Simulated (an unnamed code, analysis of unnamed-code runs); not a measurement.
# SrClF (P4/nmm): V_Cl, q = 0, part 2 of 2

One charge state (0) of a vacancy in SrClF (P4/nmm), run in a cell of 108 host atoms with 1 Cl taken out.

unnamed code; plane-wave PAW DFT, LDA; relaxation and single points of a defect supercell.

So far: The starting structure; Relaxing the atoms, LDA.

## (3) Single point on the relaxed structure

Level of this step: plane-wave PAW DFT, LDA; single point of a neutral defect supercell on the structure relaxed with LDA (unnamed code).

This run also reports how far each state near the gap is spread, and the spin density at the nuclei.

q0_M1.point/input.yaml reads:

```yaml
crystal:
  checkpoint: "../q0_M1.relax_smeared.run"
  host: checkpoint
basis:
  ecutwfc: 420
  xc_grid: 2
hamiltonian:
  xc: lda
kpoints:
  mp_grid: { grid: [1, 1, 1] }
magnetization:
  spin_polarized: true
  initial_magnetization: 1
  spin_locking: { lock_magnetization: hard }
scf:
  occupations: { method: fermi_dirac, width: 0.01 }
  max_iter: 60
output:
  forces: true
  eigenvalues: true
  charged_corrections:
    epsilon: [3.08, 3.08, 3.02]
    static_epsilon: [7.75, 7.75, 7.61]
    defect_position: [0.5, 0.333333, 0.321948]
  eigenstates: { localisation: true }
  populations: true
  efg: {}
  band_densities: [{ bands: [v1, v1] }, { bands: [c1, c1] }]
  write_density: true
  write_potential: true
  volumetric_format: npy
checkpoint:
  write: "../q0_M1.point.run"
  compress: false
  write_wavefunctions: false
  write_every: 100000
```

Run with:

```sh
> dft run input.yaml --threads 4 --pin off --max-ram 15073MiB --backend cpu --events-out ev --progress --plain --runs-dir out
```

Numbers of over 12 decimals in the logs are rounded to 6 here.

The program printed:

```text
[...]
crystal.checkpoint: the structure is that of <dir>, a `relax` run, at its step 6: its result, under lda at a charge of 0 e; 107 atoms read, 0 with a starting moment; no density is read with it (checkpoint.read); crystal.structure_sha256 for this input is
Sr: output.efg is read without spin–orbit coupling, which moves field gradients at and beside such atoms by some per cent and up to a factor of two; PAW files take it under magnetization.noncollinear and magnetization.spin_orbit
[...]
Crystal: 107 atoms, lattice volume = 1975.673 Å³
Basis set: ecut = 420 eV, 38661 PW (Γ), exchange–correlation on 162×162×192 points (8 copies of the dense FFT grid, shifted against one another)
Bands: 536, of which v1, the nominal top of the filled ones, is band 429 counted from 1 (428 counted from 0)
Symmetry: 1 space group operations
[...]
k-points: 1
[...]
Starting moments: Σ|m| = 1 μB on 107 of 107 sites
[...]
SCF iter   1: F=—  HF=-189503.445287 eV  |F-HF|=—  |Δ(HF+E_count)|=         —  Δρ=8.29e-2 (↑8.29e-2 ↓8.25e-2)  dr2=5.42e2  dr2_m=3.16e-2  M=1.000 μB ∫|m|=1.046 μB  β_m=0.30  ethr=3.10e-3  ⟨swp⟩=8.0  Hψ=5742  notcnv=0  defer=164
[...]
SCF iter  12: F=-189369.931850 eV  HF=-189369.931850 eV  |F-HF|=3.09e-9  |Δ(HF+E_count)|=   2.41e-8  Δρ=3.74e-7 (↑3.74e-7 ↓3.56e-7)  dr2=9.87e-9  dr2_m=6.68e-11  M=1.000 μB ∫|m|=1.016 μB  ethr=1.17e-11  ⟨swp⟩=27.5  Hψ=11812  notcnv=0
SCF 1 converged in 12 iterations: F = -189369.931850 eV  dr2 = 9.87e-9
[...]
SCF converged after 12 iterations
Stability checked in part: among states of this total moment the steps that led to this state did not find it unstable. No probe was made; neither looks for a lower state of another moment (fixed_total_moment; see scf.lower_state_search)
Magnetization: 1.0000 μB (429.0000 up, 428.0000 down)
Absolute magnetization: 1.0152 μB (∫|ρ↑−ρ↓|, with the PAW one-centre terms)
[...]
Per-site moments (μB) at R_I (Å): [(0.000209087, 1.003701), (0.000618219, 1.003232), (0.000220565, 1.238281), [... 104 left out ...]
Free energy (F): -189369.931850 eV
[...]
Internal energy: -189369.931850 eV  (E = F + TS)
E sigma→0 (E₀):  -189369.931850 eV
Fermi energy:    9.988109 (↑ 10.099792, ↓ 7.699652) eV
[...]
--- Forces (eV/Å), atoms counted from 1 ---
  atom   1  Sr     0.00001352    -0.00109071     0.00197695
  atom   2  Sr    -0.00002554    -0.00084863    -0.00195958
  [... 34 atoms left out ...]
  atom  37  Sr    -0.00267679    -0.00233110     0.00222042
  [... 9 atoms left out ...]
  atom  47  F      0.00015487     0.00321699    -0.00713504
  [... 1 atom left out ...]
  atom  49  Sr    -0.00176844     0.00209679     0.00165809
  atom  50  Sr    -0.00047442     0.00043988    -0.00538937
  [... 7 atoms left out ...]
  atom  58  F      0.00027735    -0.00322588    -0.00611452
  atom  59  F      0.00350323    -0.00001569    -0.00759095
  [... 12 atoms left out ...]
  atom  72  Sr     0.00277805    -0.00195641     0.00192059
  [... 2 atoms left out ...]
  atom  75  Cl    -0.00384276     0.00346768     0.00312182
  [... 8 atoms left out ...]
  atom  84  Sr     0.00252843     0.00100238     0.00086913
  [... 10 atoms left out ...]
  atom  95  F     -0.00356787     0.00055369    -0.00613818
  [... 12 atoms left out ...]
  max |Σ_I F_I| component: 1.05e-5 eV/Å
--- PAW observables at the nuclei: V_zz in 10²¹ V/m², potentials from the cell's mean, atoms counted from 1 ---
  [... 72 lines on atoms farther from the defect left out ...]
  atom  37  Sr V_zz =    +1.157275   η = 0.0733   by run symmetry: allowed
            electrostatic potential = -5509.492263 V   contact ρ = 399263.473710 e/Å³   contact ρ_s (e/Å³): all electrons +1.046194, valence +1.038263
  [... 18 lines on atoms farther from the defect left out ...]
  atom  47  F  V_zz =    +0.639999   η = 0.1870   by run symmetry: allowed
[...]
atom  49  Sr V_zz =    +1.156125   η = 0.0656   by run symmetry: allowed
[...]
atom  50  Sr V_zz =    +2.233819   η = 0.0033   by run symmetry: allowed
[...]
atom  58  F  V_zz =    +0.640101   η = 0.1877   by run symmetry: allowed
[...]
atom  59  F  V_zz =    +0.639835   η = 0.1890   by run symmetry: allowed
[...]
atom  72  Sr V_zz =    +1.157383   η = 0.0697   by run symmetry: allowed
[...]
atom  75  Cl V_zz =    -1.686266   η = 0.4571   by run symmetry: allowed
[...]
atom  84  Sr V_zz =    +1.154251   η = 0.0727   by run symmetry: allowed
[...]
atom  95  F  V_zz =    +0.639387   η = 0.1845   by run symmetry: allowed
[...]
--- Band table (eV) ---
[...]
--- Löwdin populations: 107 sites ---
  site symbol       q [e]    m [muB]
     0     Sr      8.3305     0.0008
     1     Sr      8.3309     0.0015
  [... 34 atoms left out ...]
    36     Sr      8.3845     0.0851
  [... 9 atoms left out ...]
    46      F      7.7669     0.0049
  [... 1 atom left out ...]
    48     Sr      8.3845     0.0851
    49     Sr      8.3938     0.0911
  [... 7 atoms left out ...]
    57      F      7.7669     0.0049
    58      F      7.7669     0.0049
  [... 12 atoms left out ...]
    71     Sr      8.3845     0.0851
  [... 2 atoms left out ...]
    74     Cl      7.6827     0.0067
  [... 8 atoms left out ...]
    83     Sr      8.3845     0.0850
  [... 10 atoms left out ...]
    94      F      7.7669     0.0049
  [... 12 atoms left out ...]
  spilling = 0.009798 (of n_electrons = 857.000000)
--- Band densities, each state counted as filled ---
  window                                       electrons  max residual (eV)  cut levels
  bands: [v1, v1]                    1.000000 + 1.000000             1.7e-4           0
  bands: [c1, c1]                    1.000000 + 1.000000             2.3e-4           0
```

It took 2.2 min on 4 threads of Arm Neoverse V1, shared host; peak memory 4.8 GiB.

In the SCF lines HF is the Harris–Foulkes energy and dr2 the Hartree energy of the density residual, in eV; the loop may stop once dr2 is under the threshold and the program's other checks hold. Hψ counts applications of the Hamiltonian.

States next to the filling edge at the first k-point, on the run's own zero (eigenstates.tsv). The participation number counts the atoms that a state is spread over, of 107; bands count from 0.

| spin | band | energy (eV) | occupation | participation | largest share on | share |
| --- | --- | --- | --- | --- | --- | --- |
| down | 422 | 4.903 | 1.00 | 28.6 | Cl63 | 0.05 |
| down | 423 | 4.941 | 1.00 | 32.1 | Cl4 | 0.05 |
| down | 424 | 4.941 | 1.00 | 32.1 | Cl63 | 0.05 |
| down | 425 | 5.010 | 1.00 | 49.0 | Cl28 | 0.04 |
| down | 426 | 5.023 | 1.00 | 34.8 | Cl92 | 0.04 |
| down | 427 | 5.023 | 1.00 | 34.9 | Cl45 | 0.04 |
| down | 428 | 10.368 | 0.00 | 15.6 | Sr50 | 0.11 |
| down | 429 | 10.602 | 0.00 | 92.6 | Cl56 | 0.01 |
| down | 430 | 11.439 | 0.00 | 70.7 | Cl28 | 0.02 |
| down | 431 | 11.459 | 0.00 | 94.6 | Sr50 | 0.02 |
| down | 432 | 11.510 | 0.00 | 69.6 | Sr25 | 0.03 |
| up | 423 | 4.939 | 1.00 | 31.5 | Cl4 | 0.05 |
| up | 424 | 4.939 | 1.00 | 31.5 | Cl63 | 0.05 |
| up | 425 | 5.009 | 1.00 | 48.8 | Cl28 | 0.04 |
| up | 426 | 5.022 | 1.00 | 34.1 | Cl92 | 0.04 |
| up | 427 | 5.022 | 1.00 | 34.1 | Cl45 | 0.04 |
| up | 428 | 9.608 | 1.00 | 13.4 | Sr50 | 0.12 |
| up | 429 | 10.592 | 0.00 | 93.0 | Cl56 | 0.01 |
| up | 430 | 11.424 | 0.00 | 98.0 | Cl3 | 0.01 |
| up | 431 | 11.433 | 0.00 | 74.1 | Cl28 | 0.02 |
| up | 432 | 11.499 | 0.00 | 73.4 | Sr25 | 0.03 |
| up | 433 | 11.804 | 0.00 | 23.4 | Sr37 | 0.09 |

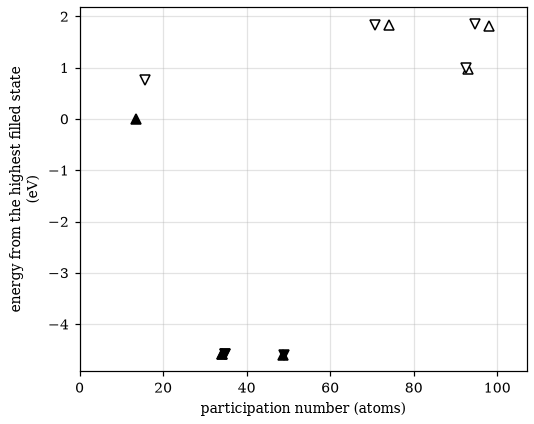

States next to the filling edge at the first k-point: energy against spread. Filled marks are occupied, open marks empty; triangles up and down are the spins.

Under LDA at the zone centre alone, the highest filled state is spin up, spread over 13 of 107 atoms, and the lowest empty one, 0.76 eV above it, is spin down, spread over 16 of 107 atoms.

Löwdin populations of the atoms near the centre, and their excess over far atoms of the same element, which can also hold differences between inequivalent host sites (the log counts sites from 0):

| atom | distance from the centre (Å) | electrons | excess |
| --- | --- | --- | --- |
| Sr50 | 2.98 | 8.394 | 0.063 |
| Sr72 | 3.02 | 8.385 | 0.054 |
| Sr84 | 3.03 | 8.384 | 0.054 |
| Sr37 | 3.04 | 8.385 | 0.054 |
| Sr49 | 3.04 | 8.385 | 0.054 |
| F95 | 3.12 | 7.767 | 0.002 |
| F47 | 3.13 | 7.767 | 0.002 |
| F58 | 3.13 | 7.767 | 0.002 |

The atoms' spheres hold 0.15 of the 1 μB, none over 0.02 μB.

Isotropic hyperfine couplings from the contact spin densities (Fermi contact term with core polarisation, no dipolar part), the largest:

| atom | isotope | distance from the centre (Å) | contact spin density (e/Å³) | A (MHz) |
| --- | --- | --- | --- | --- |
| F58 | 19F | 3.13 | 0.0963 | 60.1 |
| F95 | 19F | 3.12 | 0.0963 | 60.1 |
| F47 | 19F | 3.13 | 0.0963 | 60.0 |
| F59 | 19F | 3.13 | 0.0963 | 60.0 |
| Sr37 | 87Sr | 3.04 | 1.05 | -30.1 |
| Sr49 | 87Sr | 3.04 | 1.05 | -30.1 |
| Sr72 | 87Sr | 3.02 | 1.05 | -30.1 |
| Sr84 | 87Sr | 3.03 | 1.04 | -30.1 |
| Sr50 | 87Sr | 2.98 | 0.763 | -22.0 |
| Cl40 | 35Cl | 3.43 | 0.261 | 16.9 |

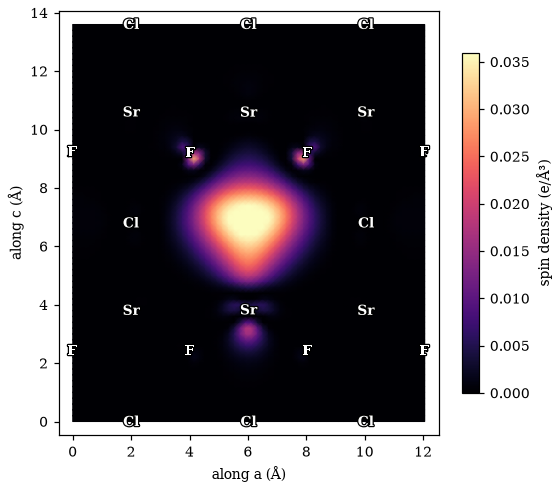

Spin density in the ac plane at fractional y = 0.333, through the centre, with atoms of Sr and Cl and F within 0.45 Å of it.

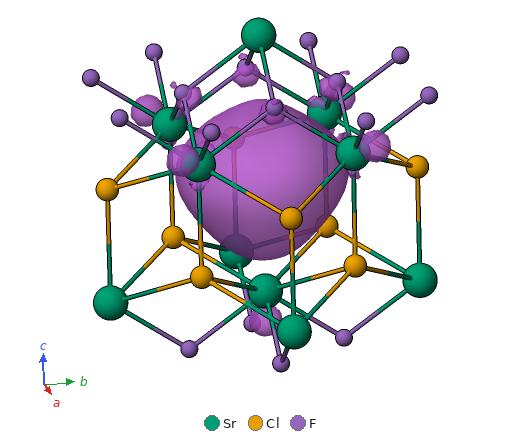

Surface of spin density = 0.0072 e/Å³, which holds about 70 % of the integral of its size. Atoms within 5.5 Å of the centre are drawn.

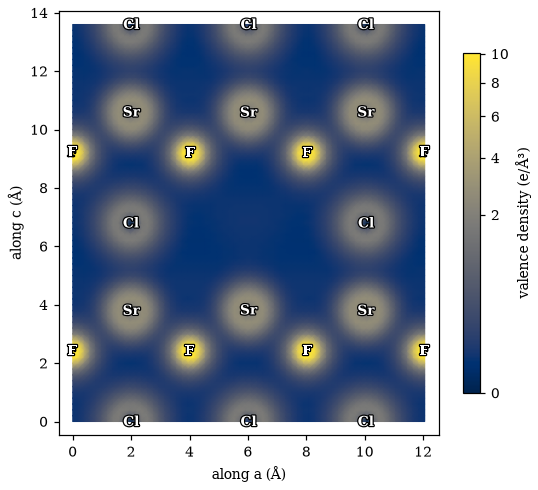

Valence density in the ac plane at fractional y = 0.333, through the centre, with atoms of Sr and Cl and F within 0.45 Å of it. It is the smooth field of the valence electrons, not physical close to the nuclei. The colour scale is stretched toward low values.

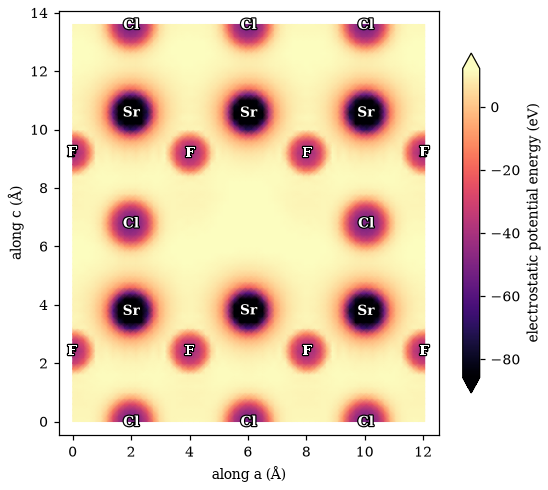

Electrostatic potential energy in the ac plane at fractional y = 0.333, through the centre, with atoms of Sr and Cl and F within 0.45 Å of it. With pseudopotentials it is smooth inside the atoms' cores, unlike the true potential.

From the caveats of place-levels on the LDA run of this state at the zone centre alone, each cut to its opening words:

- charge 0 (1 μB): its only k-point is the zone centre, where a defect's energies can be off by tenths of an eV or more

## (4) Results

| Property | Result |
| --- | --- |
| charge | 0 |
| total moment | 1.00 μB, locked in the input |
| energy gained in the first finished relaxation of this state as set up | 1.87 eV, from the randomly displaced start |
| largest displacement from the ideal sites | 0.03 Å |
| atoms nearest to the centre | Sr 2.98, Sr 3.02, Sr 3.03, Sr 3.04, Sr 3.04, F 3.12, F 3.13, F 3.13, F 3.13 Å |
| highest filled state at the first k-point | spin up, spread over 13 of 107 atoms |
| lowest empty state at the first k-point | 0.76 eV above it, spin down, spread over 16 of 107 atoms |
| largest contact hyperfine coupling | 60 MHz (19F, F58) |

In words: At charge 0 the cell relaxes by 1.87 eV from its start (a figure that depends in part on that start) in its first finished relaxation; after the last one (LDA) atoms stand up to 0.03 Å from the ideal sites; at the first k-point the highest filled state is spread over 13 of 107 atoms and the lowest empty one lies 0.76 eV above it. place-levels (LDA) holds charge 0 at 1 μB, and puts (+1/0) at 4.50 eV above the valence top, with a gap of 5.53 eV. The energy fell by 1.873 eV from the randomly displaced start; against the sites as typed, Cl51 ends farthest off, by 0.03 Å, once the mean shift is taken out. What this leaves open: sampling at the zone centre alone can move energies of charged and open-shell states by tenths of an eV or more in cells of this size; LDA makes the gap too small and tends to spread out bound carriers.

[Logs are printed without paths, hosts, clocks, repeated set-up lines and the standing remarks that a program may print on its own settings, such as how far it seeks lower states.]

[Hosts, paths, dates, database ids (printed as entryN), source tags and the programs' standing remarks are cut or masked in the printed files.]

[A defect's name tells the site on which it was built; relaxed atoms can leave that site.]

[For some hosts the program warned that the k-mesh of the response run may be too coarse for force constants and the static dielectric constant; such warnings are not shown here.]
